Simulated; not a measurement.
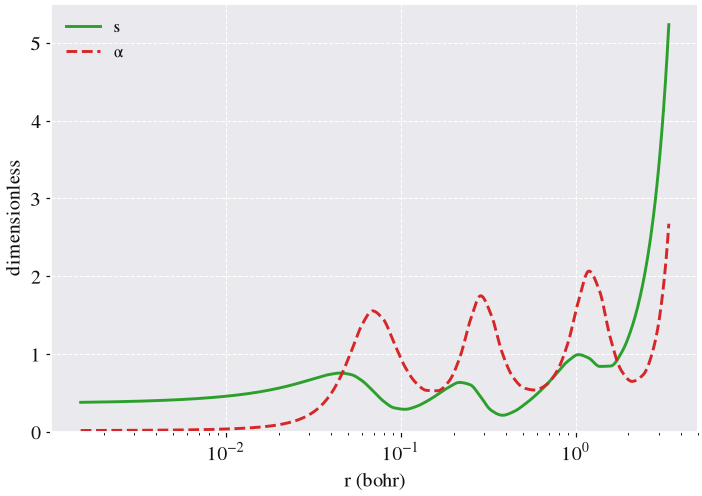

The Se³⁺ ion; electrons: [Ar] 3d10 4s2 4p1. All numbers are computed, not measured: non-relativistic Kohn-Sham, PBEsol, spin-unpolarised, spherical densities, point nucleus (the in-house radial solver).

The plot shows the reduced density gradient s and the kinetic indicator α = (τ − τW)/τunif, the ingredients of GGAs and meta-GGAs.

Q: Describe it and give its main numbers.

Answer: s starts near 0.38 at the inner end, has maxima between the shells at r = 0.045 bohr (0.76), 0.22 bohr (0.63) and 1.0 bohr (0.99), and grows in the tail, to 5.2 at 3.4 bohr. α peaks at r = 0.069 bohr (1.6), 0.29 bohr (1.7) and 1.2 bohr (2.1), where shells overlap, and is small where one s orbital dominates. In the tail α rises again, to 2.7 at the end, as it does where the highest occupied level has l > 0.

The run behind this took 0.12 s on one thread of Arm Neoverse N1. The host was shared with other jobs.
